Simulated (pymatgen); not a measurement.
# X-ray and neutron powder patterns of MgAu

MgAu (space group Pm3̄m, No. 221); a = 3.259 Å. Both patterns were computed from this one structure by kinematic theory, for Cu Kα radiation (1.5418 Å) and neutrons of 1.494 Å (nuclear scattering alone). The axis Q = 4π sin θ/λ doesn’t depend on the wavelength, so lines of the same planes stand at the same place.

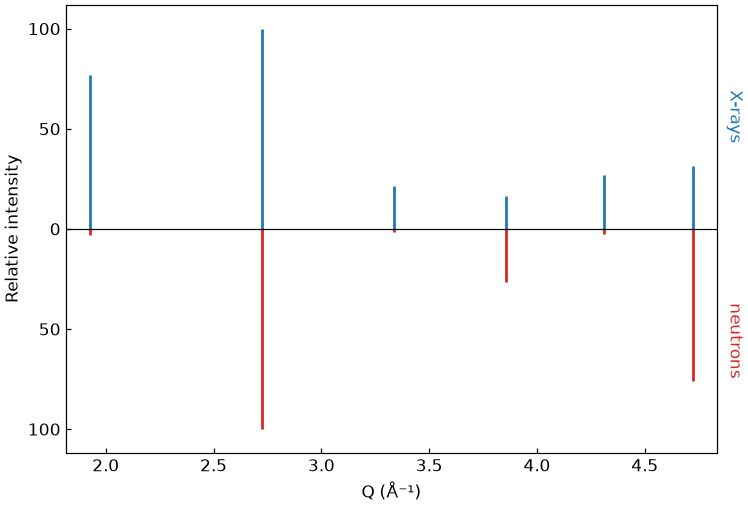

(110), at d = 2.304 Å, is the strongest line with both in the range shown. (211) goes from 31 % with X-rays to 76 % with neutrons. (100) goes from 77 % with X-rays to 3 % with neutrons. X-rays scatter from electrons, so Au with 79 of them outweighs Mg with 12, and the atoms' scattering falls off towards high Q. Neutrons scatter from nuclei, without such a fall-off, and with scattering lengths that have nothing to do with the number of electrons: 7.6 fm for Au and 5.4 fm for Mg. The X-ray pattern was computed with B factors of 0.6 to 1.0 Å², the neutron pattern with the atoms at rest. Both patterns are scaled to their strongest line in the range shown; lines under about 1 % are missing.

Wall times of the underlying runs (pymatgen, MgAu), all on 1 thread of Arm Neoverse N1, shared host:

| run | wall time |
| --- | --- |
| X-ray powder pattern | 2.1 s |
| neutron powder pattern | 2.5 s |
